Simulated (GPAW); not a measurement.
# Momentum dependence of losses in Zr

Zirconium (Zr), space group P6₃/mmc (No. 194), a = 3.232 Å and c = 5.147 Å. GPAW computed the loss function with PBE in the random-phase approximation, with local fields, on 15 × 15 × 9 k-points and with Lorentzian lines of 0.30 eV full width. Each curve belongs to one momentum that the fast electron hands over, and is widened by a Gaussian of 0.8 eV, much as a spectrometer would do.

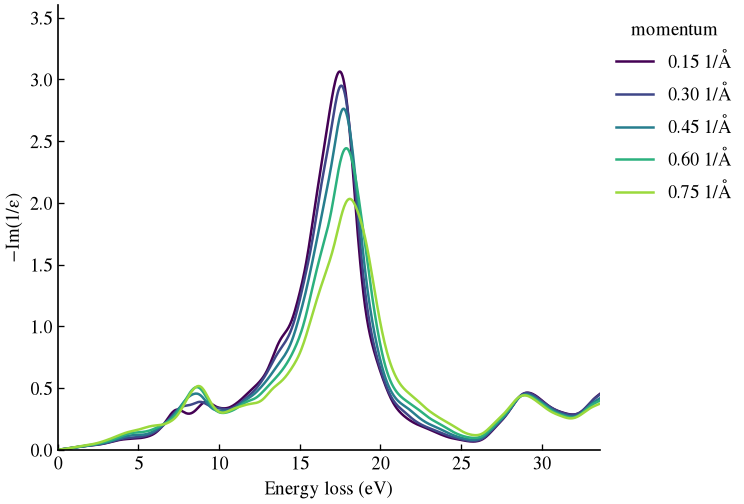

```
momentum (1/Å)  highest point (eV)  its height
          0.15                17.5        3.06
          0.30                17.6        2.95
          0.45                17.7        2.76
          0.60                17.9        2.44
          0.75                18.1        2.03
```

The highest point moves up with momentum, from 17.5 to 18.1 eV. Its height falls with each step. All momenta lie at a right angle to the main axis.

The run also holds a curve at 0.90 1/Å, not shown here.

Measured cost of this study's runs, whether or not they are used above (GPAW, PBE, Zr, 2 atoms, cutoff 500 eV), all on 1 thread of Arm Neoverse V2, shared host:

| run | k-mesh | local-field cutoff | wall time |
| --- | --- | --- | --- |
| SCF | 9×9×5 | – | 17 s |
| states at fixed density | 15×15×9 | – | 4 min |
| loss spectrum | 15×15×9 | 50 eV | 8.5 min |

Each time is that of one step. Some steps read the files of earlier runs, which need not all be listed here.
